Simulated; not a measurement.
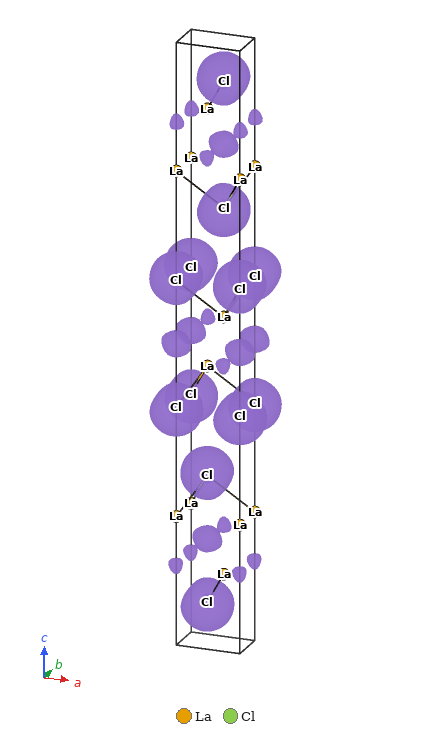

Figure 1: LaCl. Isosurface of the ELF at 0.65 (purple), seen slightly off an axis. Only the valence region is drawn (cores and ρ < 0.01 e/Å³ removed). Sticks mark near contacts.

Space group R-3m; started from the LaCl prototype.

The calculation used an electronic-structure code, DFT PBEsol, scalar-relativistic, plane waves, PAW.

Core electrons are frozen (PAW), and the valence fields are smoothed inside the atomic spheres.

```
La Cl
1.0
     3.98810    0.00000    0.00000
    -1.99405    3.45379    0.00000
     0.00000    0.00000   29.20341
La Cl
6 6
Direct
  0.00000 0.00000 0.21337
  0.66667 0.33333 0.54670
  0.33333 0.66667 0.88003
  0.66667 0.33333 0.11997
  0.33333 0.66667 0.45330
  0.00000 0.00000 0.78663
  0.33333 0.66667 0.06152
  0.00000 0.00000 0.39485
  0.66667 0.33333 0.72818
  0.33333 0.66667 0.27182
  0.00000 0.00000 0.60515
  0.66667 0.33333 0.93848
```

What do the ELF domains correspond to?

Answer. At this value the surface marks out six regions wrapped around Cl (the valence shell of each) and nine pockets between the atoms, centred on no nucleus (multi-centre or interstitial), counted in one cell of 12 atoms. Regions shared between cells count once. Along the contacts the grid gives the following. La–Cl (2.87 Å): the ELF peaks at about 0.85 in the valence shell of Cl, 0.8 Å from its nucleus, and drops to about 0.15 between the two atoms; no localised pair shows between them.

Does the calculation make it a metal, or give it a gap?

Answer. It is gapless in this calculation (a metal or semimetal).

The PBEsol single point behind this (4 atoms in its input) needed 48 s of wall time on 4 threads of Intel Xeon at 2.5 GHz (Skylake/Cascade Lake), with a peak memory of 0.85 GiB. The command was `dft run input.yaml --threads 4 --pin off --max-ram 9216MiB --backend cpu --events-out ev --progress --plain --runs-dir out`. The host was shared, so the time is rough. The program was a development build.
